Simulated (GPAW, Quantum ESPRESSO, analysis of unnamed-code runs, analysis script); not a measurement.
# GaN (F-43m):Sn_Ga, transition levels from a 54-atom cell (GPAW)

At which Fermi levels does Sn_Ga in GaN (F-43m) change its charge? Model: a cell of 54 host atoms with 1 Ga taken out and 1 Sn put in.

Method: GPAW plane-wave PAW DFT, PBEsol, in GPAW 26.7.0.

## 1. The starting structure

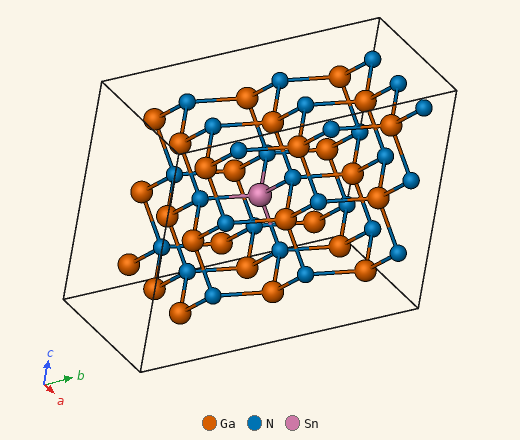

Start, viewed slightly off an axis; gallium orange, nitrogen blue, tin pink.

The cell holds 54 atoms: 26 Ga, 27 N and 1 Sn. Its edges and angles: a = 9.536 Å, b = 9.536 Å, c = 9.536 Å, α = 60.0°, β = 60.0°, γ = 60.0°. It derives from GaN (space group F-43m). Nearest the centre at fractional (0.333, 0.667, 0.667): Sn35 at 0.00 Å, N34 at 1.95 Å, N30 at 1.95 Å, N18 at 1.95 Å, N36 at 1.95 Å, Ga47 at 3.18 Å, Ga51 at 3.18 Å, Ga23 at 3.18 Å.

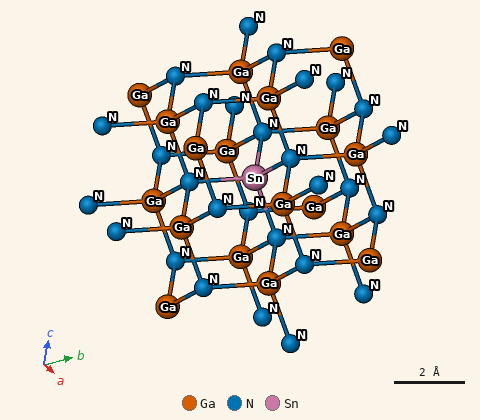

The atoms within 5 Å of the centre.

As a file:

```xyz
54
Lattice="0.0000 6.7431 6.7431 6.7431 0.0000 6.7431 6.7431 6.7431 0.0000" Properties=species:S:1:pos:R:3 pbc="T T T"
Ga    0.0000    0.0000    0.0000
N     1.1239    1.1239    1.1239
Ga    2.2477    2.2477    0.0000
N     3.3716    3.3716    1.1239
Ga    4.4954    4.4954    0.0000
N     5.6193    5.6193    1.1239
Ga    2.2477    0.0000    2.2477
N     3.3716    1.1239    3.3716
Ga    4.4954    2.2477    2.2477
N     5.6193    3.3716    3.3716
Ga    6.7431    4.4954    2.2477
N     7.8670    5.6193    3.3716
Ga    4.4954    0.0000    4.4954
N     5.6193    1.1239    5.6193
Ga    6.7431    2.2477    4.4954
N     7.8670    3.3716    5.6193
Ga    8.9908    4.4954    4.4954
N    10.1147    5.6193    5.6193
Ga    0.0000    2.2477    2.2477
N     1.1239    3.3716    3.3716
Ga    2.2477    4.4954    2.2477
N     3.3716    5.6193    3.3716
Ga    4.4954    6.7431    2.2477
N     5.6193    7.8670    3.3716
Ga    2.2477    2.2477    4.4954
N     3.3716    3.3716    5.6193
Ga    4.4954    4.4954    4.4954
N     5.6193    5.6193    5.6193
Ga    6.7431    6.7431    4.4954
N     7.8670    7.8670    5.6193
Ga    4.4954    2.2477    6.7431
N     5.6193    3.3716    7.8670
Ga    6.7431    4.4954    6.7431
N     7.8670    5.6193    7.8670
Sn    8.9908    6.7431    6.7431
N    10.1147    7.8670    7.8670
Ga    0.0000    4.4954    4.4954
N     1.1239    5.6193    5.6193
Ga    2.2477    6.7431    4.4954
N     3.3716    7.8670    5.6193
Ga    4.4954    8.9908    4.4954
N     5.6193   10.1147    5.6193
Ga    2.2477    4.4954    6.7431
N     3.3716    5.6193    7.8670
Ga    4.4954    6.7431    6.7431
N     5.6193    7.8670    7.8670
Ga    6.7431    8.9908    6.7431
N     7.8670   10.1147    7.8670
Ga    4.4954    4.4954    8.9908
N     5.6193    5.6193   10.1147
Ga    6.7431    6.7431    8.9908
N     7.8670    7.8670   10.1147
Ga    8.9908    8.9908    8.9908
N    10.1147   10.1147   10.1147
```

Known beforehand: the electronic dielectric constant, 6.01, and the static one, 10.54, from a response run on this crystal (DFPT, PBEsol, ph.x of Quantum ESPRESSO) at that run's own cell.

The cell's shortest repeat is 9.5 Å.

## 2. GPAW: the charge states

Each charge needs its own total energy at its own relaxed structure. GPAW starts from the structures that Quantum ESPRESSO relaxed in the same cell. A uniform background keeps charged cells neutral.

Method: GPAW plane-wave PAW DFT, PBEsol. One state in full; the table below says how the others differ.

The input, run.py:

```python
import numpy as np
from ase.io import read, write
from ase.parallel import parprint, world
from gpaw import GPAW, PW
from gpaw import setup_paths
from ase.optimize import BFGS

setup_paths.insert(0, '.')
atoms = read('POSCAR')
calc = GPAW(mode=PW(550),
            xc='PBEsol',
            kpts=[[0.25, 0.25, 0.25]],
            charge=1,
            occupations={'name': 'fermi-dirac', 'width': 0.001},
            nbands=121,
            convergence={'density': 1e-05, 'forces': 0.001},
            maxiter=150,
            symmetry='off',
            txt='gpaw.txt')
atoms.calc = calc
opt = BFGS(atoms, trajectory='relax.traj', logfile='-')
done = opt.run(fmax=0.025, steps=80)
parprint('Converged:', done)
energy = atoms.get_potential_energy()
forces = atoms.get_forces()
parprint(f'Energy: {energy:.6f} eV, largest force {np.linalg.norm(forces, axis=1).max():.4f} eV/A')
calc.write('gs.gpw')
write('final.xyz', atoms)
for s in range(calc.get_number_of_spins()):
    parprint('Levels (eV), spin', s, calc.get_eigenvalues(kpt=0, spin=s)[-16:].round(3))
field = calc.get_electrostatic_potential()
if world.rank == 0:
    np.save('potential.npy', field)
field = calc.get_pseudo_density()
if world.rank == 0:
    np.save('density.npy', field)
```

The input, POSCAR:

```
Ga N  Ga N  Ga N  Ga N  Ga N  Ga N  Ga N  Ga N  Ga N  Ga N  Ga N  Ga N  Ga N  Ga N  Ga N  Ga N  Ga N  Sn N  Ga N  Ga N  Ga N  Ga N  Ga N  Ga N  Ga N  Ga N  Ga N 
 1.0000000000000000
     0.0000000000000000    6.7431053181982090    6.7431053181982090
     6.7431053181982090    0.0000000000000000    6.7431053181982090
     6.7431053181982090    6.7431053181982090    0.0000000000000000
 Ga  N   Ga  N   Ga  N   Ga  N   Ga  N   Ga  N   Ga  N   Ga  N   Ga  N   Ga  N   Ga  N   Ga  N   Ga  N   Ga  N   Ga  N   Ga  N   Ga  N   Sn  N   Ga  N   Ga  N   Ga  N   Ga  N   Ga  N   Ga  N   Ga  N   Ga  N   Ga  N  
   1   1   1   1   1   1   1   1   1   1   1   1   1   1   1   1   1   1   1   1   1   1   1   1   1   1   1   1   1   1   1   1   1   1   1   1   1   1   1   1   1   1   1   1   1   1   1   1   1   1   1   1   1   1
Direct
 -0.0007511883233844  0.0007192021643369  0.0005276665359635
  0.0833287361265497  0.0834580269201410  0.0832866063269213
[... 15 atom lines left out ...]
  0.0711249915007885  0.7538403301157978  0.7536374631083723
[... 2 atom lines left out ...]
  0.3319552416004574  0.0054489653970809  0.3300668220001226
[... 1 atom line left out ...]
  0.3317518978044056  0.0056720524051000  0.6659615348650938
[... 1 atom line left out ...]
  0.3318994717789477  0.3302273655900834  0.0052508785188653
[... 4 atom lines left out ...]
  0.4191200785282734  0.4056557883348568  0.7535872683557913
[... 2 atom lines left out ...]
  0.3318535840913843  0.6658369963667099  0.3301322301787705
  0.4196703464863037  0.7537973793918187  0.4053569736674087
  0.3328259041630049  0.6673881637997902  0.6671255128530985
  0.4205821224392692  0.7544286918066905  0.7544468390193538
[... 10 atom lines left out ...]
  0.6708059621284732  0.3301703116943184  0.6659466401551060
[... 3 atom lines left out ...]
  0.6713693470182762  0.6660608756890606  0.3301085884498084
[... 1 atom line left out ...]
  0.6718766200019873  0.6659601743392810  0.6657765360371122
  0.7490714559044528  0.7507773931205444  0.7508050171194650
```

Run with:

```console
gpaw-setup -f PBEsol Ga N Sn
OMP_NUM_THREADS=1 mpirun -n 4 gpaw python run.py > stdout
```

Output:

```text
[shortened: banners, details of potentials and solvers, and blank lines are left out]
Input parameters:
  mode=PW(ecut=550.0),
  charge=1,
  convergence={'density': 1e-05, 'forces': 0.001},
  kpts=KPoints(kpts=array([[0.25, 0.25, 0.25]])),
  maxiter=150,
  nbands=121,
  occupations=Occupations(name='fermi-dirac', width=0.001),
  symmetry=Symmetry(point_group=False, time_reversal=False),
  xc=XC(name='PBEsol')
Atoms  # Å, Bohr magnetons
|    | symbol |         x |         y |         z |    initial magnetic moments |
|  0 |     Ga |  0.008408 | -0.001507 | -0.000216 | ( 0.0000,  0.0000,  0.0000) |
[...]
Unit cell  # Å
| periodic |        x |        y |        z |  lengths |    angles |
|      yes | 0.000000 | 6.743105 | 6.743105 | 9.536191 | 60.000000 |
|      yes | 6.743105 | 0.000000 | 6.743105 | 9.536191 | 60.000000 |
|      yes | 6.743105 | 6.743105 | 0.000000 | 9.536191 | 60.000000 |
Number of symmetries: 1
|   | kind |            matrix            |
| 0 |  E   |  1, 0, 0,  0, 1, 0,  0, 0, 1 |
BZ-sampling:
  Number of BZ points: 1
  Number of IBZ points: 1
K-points  # in reciprocal-cell coordinates
|   |                                coordinates |     weight |
| 0 | (  0.25000000,   0.25000000,   0.25000000) | 1.00000000 |
Plane wave coefficients: 17940
Cutoff: 550.0 eV
Spin-components: 1 (collinear spins)
Bands:           121
Projectors:      271
Spin-degeneracy: 2
Datatype:        complex128
Density:
  Valence electrons: 227.0
  Components: 1
  Grid points: [54 54 54]
  Charge: 1.0  # |e|
Potential:
  Grid points: [54 54 54]
species:
  Ga:
    valence: 3
[...]
|iter:   2| | -381.869843 | -1.20 | -0.59 |      |
|iter:   3| | -345.255610 | +0.19 | -0.64 |      |
|iter:   4| | -345.802687 | -1.28 | -1.32 |      |
[...]
|iter:  11| | -345.792425c| -6.44 | -4.41 |      |
|iter:  12| | -345.792425c| -6.83 | -4.76 |      |
|iter:  13| | -345.792425c| -7.55c| -5.02c|      |
|iter:  14| | -345.792425c| -7.58c| -5.49c|-3.52c|
Converged in 14 steps
[...]
Energy contributions relative to reference atoms: (reference = -1581742.416001)
Energy contributions:
  Kinetic:         870.272699
  Coulomb:        -760.507601
  Zero:              0.240632
  External:          0.000000
  Xc:             -455.798155
  Entropy:          -0.000000
[...]
Free energy:    -345.792425
  Extrapolated:   -345.792425
[...]
Fermi level: 6.599
[...]
| band index |      eig [eV] | occ [0-2] |
|          0 |       -14.346 |     2.000 |
[...]
Gap: 2.351 eV
[...]
Forces  # eV/Ang
|        x |        y |        z |
| -0.01794 | -0.00611 | -0.00288 |  # Ga   0
[...]
SCF iterations
|iter     | |      energy | eigst |  dens |force |
[...]
Converged in 9 steps
[...]
Energy contributions relative to reference atoms: (reference = -1581742.416001)
Energy contributions:
  Kinetic:         869.317298
  Coulomb:        -759.561919
  Zero:              0.217935
  External:          0.000000
  Xc:             -455.785111
  Entropy:          -0.000000
[...]
Free energy:    -345.811797
  Extrapolated:   -345.811797
[...]
Fermi level: 6.599
[...]
| band index |      eig [eV] | occ [0-2] |
|          0 |       -14.331 |     2.000 |
[...]
Gap: 2.363 eV
[...]
Forces  # eV/Ang
|        x |        y |        z |
| -0.00342 | -0.00129 | -0.00144 |  # Ga   0
[key lines of the parts left out:]
dipole moment: (-326.699961, -27.249213, -26.830257)  # |e|*Ang
```

It took 1.7 min on 4 MPI ranks of Intel Xeon 6975P-C (Granite Rapids), shared host; peak memory 1.5 GiB; 6.9 min of CPU time.

The runs, on 4 MPI ranks of Intel Xeon 6975P-C (Granite Rapids), shared host:

```tsv
charge	moment held (μB)	k-points	occupations	outcome	force calls	largest force component (eV/Å)	time
+1	no spin	one point at (¼, ¼, ¼)	0.001 eV wide	converged	5	0.010	1.7 min
+1	no spin	2×2×2 shifted by half a step	0.001 eV wide	converged	1	0.11	4.5 min
0	1	one point at (¼, ¼, ¼)	0.001 eV wide	converged	5	0.0084	3.3 min
0	1	2×2×2 shifted by half a step	0.001 eV wide	converged	1	0.22	13 min
```

## 3. Corrections and levels

A charged cell interacts with its periodic copies and the background. The energy of a point charge, screened by the host's static dielectric constant, removes the leading part. The potential at far atoms (Gaussian weight of 0.7 Å), less the host's and less the model's, gives a shift, which enters times the charge.

The host is the defect-free supercell at the same k-points; band edges come from the unit cell, dense mesh. Chemical potentials: Ga (alpha-Ga (Cmce)), N (N2 molecule) and Sn (alpha-Sn (diamond)), in the same program.

GPAW, by state, in eV:

```tsv
charge	moment (μB)	energy over the host, electrons at the valence top	point-charge term	shift at far sites	its spread	correction
+1	0	-1.095	0.232	0.105	0.063	0.337
0	1	2.056	0.000	0.156	0.054	0.000
```

Potentials at atomic sites for charge +1, some of the atoms:

```tsv
atom	distance from the model charge, at the starting site (Å)	potential less the host's (eV)	point-charge model (eV)
N30	2.013	-0.483	-0.233
N36	2.026	-0.486	-0.229
Ga25	3.214	0.098	-0.010
Ga53	3.216	0.095	-0.010
Ga23	3.219	0.094	-0.010
Ga5	3.221	0.098	-0.010
N52	3.724	0.164	0.034
N6	3.727	0.164	0.034
N28	3.729	0.166	0.035
N12	3.733	0.166	0.035
Ga39	4.501	0.271	0.078
Ga1	4.504	0.271	0.078
N50	4.899	0.074	0.065
N54	4.901	0.081	0.065
Ga37	5.502	0.239	0.078
Ga41	5.503	0.241	0.078
N10	5.835	0.233	0.081
N40	5.838	0.233	0.096
```

Levels between the charges obtained, the lowest state of each, in eV from the valence top:

```tsv
level	corrected	uncorrected
(+1/0)	2.814	3.150
```

Limit set by the element alone; other compounds of these elements are not counted. Chemical potentials from the elements' reference states: Ga 0.00 eV, N -0.99 eV, Sn 0.00 eV. Formation energies (Ga-rich), with the Fermi level at the valence top and at the conduction bottom (gap 1.77 eV):

```tsv
charge	at valence top (eV)	at conduction bottom (eV)	correction included (eV)
+1	0.34	2.12	0.34
0	3.16	3.16	0.00
```

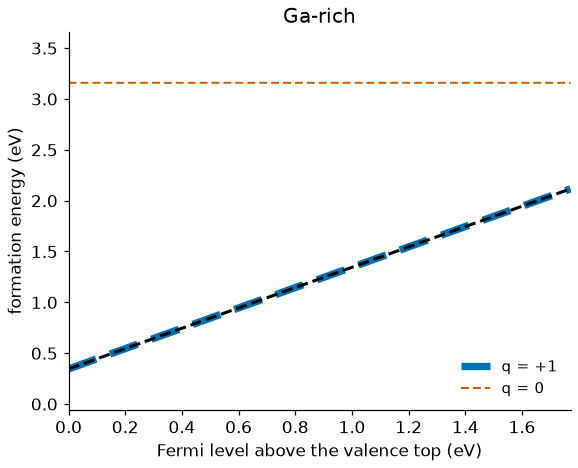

Formation energy against Fermi level; the thick line follows the lowest charge state.

Limit set by the element alone; other compounds of these elements are not counted. Chemical potentials from the elements' reference states: N 0.00 eV, Ga -0.99 eV, Sn 0.00 eV. Formation energy by charge state (N-rich; gap 1.77 eV):

```tsv
charge	at valence top (eV)	at conduction bottom (eV)	correction included (eV)
+1	-0.65	1.12	0.34
0	2.16	2.16	0.00
```

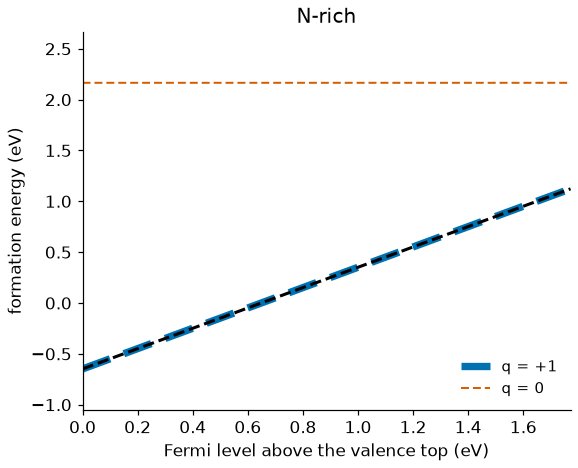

Formation energy against Fermi level; the thick line follows the lowest charge state.

## 4. Results

- gap of the host: 1.77 eV
- formation energy at charge plus 1, Fermi level at the valence top, the exchanged atoms from their elements: 0.34 eV

**Reading.** With GPAW, Sn_Ga has no stable level inside the gap between charges 0 and +1 (the lowest state changes at (+1/0) 2.81 eV), in a gap of 1.77 eV. The largest correction, 0.337 eV at charge +1, is 0.232 eV from the point charge and 0.105 eV from the shift. Of the steps between neighbouring charges, (+1/0) (2.81 eV) lies outside the gap. Where such a step puts a carrier into a host band, it costs more at these k-points than at the band edge (no band-filling term is applied), and its value means little; where the carrier stays bound, the too small gap or a large relaxation puts the step outside. At charge 0 the highest filled level, taken at these k-points, reaches the height of the host's conduction bottom or passes it, so a bound state there is at best a resonance with the band. At the relaxations' single k-point the defect-free supercell missed the unit cell's energy by 0.08 eV an atom, so the energies were taken again on a 2×2×2 mesh, where forces reach 0.22 eV/Å: the structures are not quite minima there. Under N-rich conditions the lowest formation energy of the charges run is negative for Fermi levels from 0.00 to 0.65 eV. The foreign element is taken from its own standard phase; compounds that it forms with the host's elements would lower its chemical potential, for oxides and fluorides by several eV, and raise these energies as much. Where the chemical potentials rest on the N2 molecule, as in the limit rich in that element, it is taken at 0 K, with no correction of the binding and no zero-point energy. What this leaves open: PBEsol makes the gap too small and tends to spread out bound carriers; spin–orbit coupling, which can matter with heavy atoms, is left out; force components of up to 0.22 eV/Å remain in a run at the final settings.

[Logs are printed without paths, hosts, clocks, repeated set-up lines and the standing remarks that a program may print on its own settings, such as how far it seeks lower states.]

[Hosts, paths, dates, database ids (printed as entryN), source tags and the programs' standing remarks are cut or masked in the printed files.]

[Where a table of states has a column of steps, it counts the stored structures, which are thinned; the runs took as many ionic steps or more.]

[For some hosts the program warned that the k-mesh of the response run may be too coarse for force constants and the static dielectric constant; such warnings are not shown here.]

[This study's Quantum ESPRESSO runs used version 7.5.]
